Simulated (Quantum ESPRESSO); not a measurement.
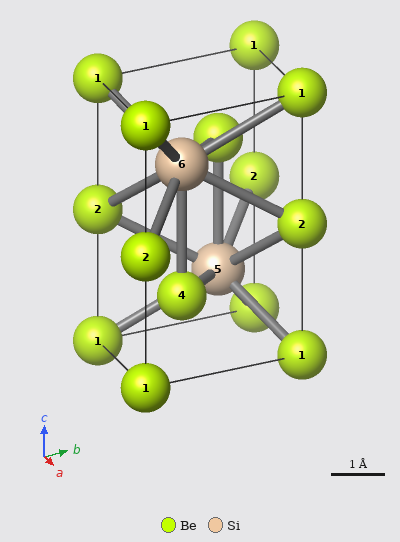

The structure as given in the input (ball-and-stick view of the cell of the calculation, seen slightly off an axis; atoms are numbered from 1 in the order of the input). An atom can appear more than once, as a periodic image.

# Relaxation of cell and atoms of Be2Si

System: Be2Si (P6₃/mmc, 6 atoms in the cell).
Method: Kohn-Sham DFT of a periodic cell, PBEsol with D3(BJ), PseudoDojo 0.4.1 SR PBEsol standard, no spin polarisation (Quantum ESPRESSO 7.5).

The structure was made by swapping elements on the sites of another compound; it need not be a known phase.

### Input
```python
import numpy as np
from ase.calculators.espresso import Espresso, EspressoProfile
from ase.io import read

atoms = read('Be2Si.xyz')

input_data = {
    'control': {'calculation': 'scf', 'prefix': 'pwscf', 'outdir': './tmp', 'tprnfor': True, 'tstress': True, 'disk_io': 'low', 'verbosity': 'high'},
    'system': {'ecutwfc': 88.0, 'nbnd': 19, 'occupations': 'smearing', 'smearing': 'fd', 'degauss': 0.01469973, 'vdw_corr': 'grimme-d3', 'dftd3_version': 4},
    'electrons': {'conv_thr': 1.2e-09, 'electron_maxstep': 120, 'mixing_beta': 0.5, 'diagonalization': 'paro'},
}
pseudopotentials = {'Be': 'Be.upf', 'Si': 'Si.upf'}
profile = EspressoProfile(command='pw.x', pseudo_dir='pseudo')
dft = Espresso(profile=profile, input_data=input_data, pseudopotentials=pseudopotentials, kpts=(4, 4, 3), koffset=(0, 0, 0))
atoms.calc = dft

from ase.optimize import FIRE
from ase.filters import FrechetCellFilter
done = FIRE(FrechetCellFilter(atoms), trajectory='opt.traj').run(fmax=0.02, steps=30)
print('converged', done)
print('cell (A)', np.round(atoms.cell.cellpar(), 5))
print(f'energy {atoms.get_potential_energy():.8f} eV')
print('forces (eV/A)')
print(np.round(atoms.get_forces(), 6))
print('stress (eV/A^3, Voigt)')
print(np.round(atoms.get_stress(), 8))
print(f'Fermi level {dft.get_fermi_level():.4f} eV')
```

### File Be2Si.xyz
```
6
Lattice="4.0450507200 0.0000000000 0.0000000000 -2.0225253600 3.5031166800 0.0000000000 0.0000000000 0.0000000000 5.0940602500" Properties=species:S:1:pos:R:3 pbc="T T T"
Be     0.0000000000      0.0000000000      0.0000000000
Be     0.0000000000      0.0000000000      2.5470301250
Be    -0.0000000202      2.3354111317      3.8205451875
Be     2.0225253802      1.1677055483      1.2735150625
Si    -0.0000000202      2.3354111317      1.2735150625
Si     2.0225253802      1.1677055483      3.8205451875
```

Command:
```bash
OMP_NUM_THREADS=1 python run.py
```

### Output
```
Step          Energy          fmax
FIRE:    0    -1740.350088        1.234666
FIRE:    1    -1740.387726        1.204433
FIRE:    2    -1740.459019        1.143218
FIRE:    3    -1740.556187        1.049354
FIRE:    4    -1740.668107        0.920205
FIRE:    5    -1740.780921        0.752872
FIRE:    6    -1740.879262        0.545236
FIRE:    7    -1740.948051        0.298139
FIRE:    8    -1740.974642        0.013675
converged True
cell (A) [  3.79289   3.79289   4.87933  90.       90.      120.     ]
energy -1740.97464213 eV
forces (eV/A)
[[ 0.  0.  0.]
 [ 0.  0.  0.]
 [ 0. -0. -0.]
 [-0.  0.  0.]
 [ 0.  0.  0.]
 [ 0. -0. -0.]]
stress (eV/A^3, Voigt)
[-0.00134969 -0.00134969 -0.00078502 -0.         -0.         -0.        ]
Fermi level 9.8224 eV
```

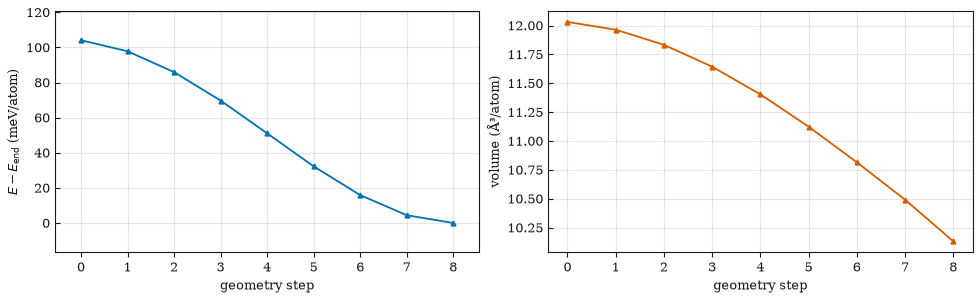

Progress of the relaxation, step by step (steps are counted from 0).

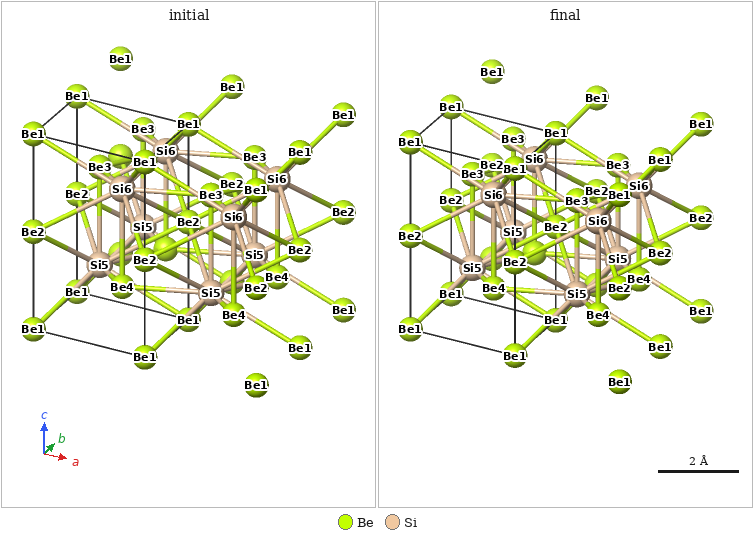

Before (left) and after (right) the relaxation, at one scale (ball-and-stick view of the cell of the calculation, repeated 2 × 2 × 1, seen slightly off an axis). After 8 geometry steps the energy has fallen by 104 meV per atom. All forces vanish by symmetry, so only the cell relaxes. The atoms keep their places relative to the cell (all moves are under 0.005 Å). The drawn cell changes as follows: a = b 4.045 → 3.793 Å (−6.2 %), c 5.094 → 4.879 Å (−4.2 %); the volume changes by −15.8 %. Distances before and after: Be1–Si5 2.660 → 2.507 Å, Be3–Si6 2.335 → 2.190 Å, Be3–Si5 2.547 → 2.440 Å. The space group stays P6_3/mmc (No. 194). (Atoms are counted from 1 in the order of the input.)

### Key numbers

- outcome: converged
- space group (tolerance 0.01 Å): P6₃/mmc (194)
- electrons treated: 24
- free energy: −1740.9748 eV
- Fermi energy: 9.822 eV
- gap on the k-point mesh: none (metallic)
- pressure: 0.19 GPa
- final volume: 60.79 Å³
- largest force (length of the vector) at the end: under 0.001 eV/Å
- final cell: a = 3.793 Å, b = 3.793 Å, c = 4.879 Å, α = 90.00°, β = 90.00°, γ = 120.00°
- hardware: 1 thread of AMD EPYC (Zen 4), 16 GiB of memory available, shared host
- wall time: 2.2 min
- peak memory: 0.11 GiB

### Notes

Settings chosen away from the usual ones: verbose set to true; diagonalization set to paro. Points of doubt noted for this run: coarse mesh.
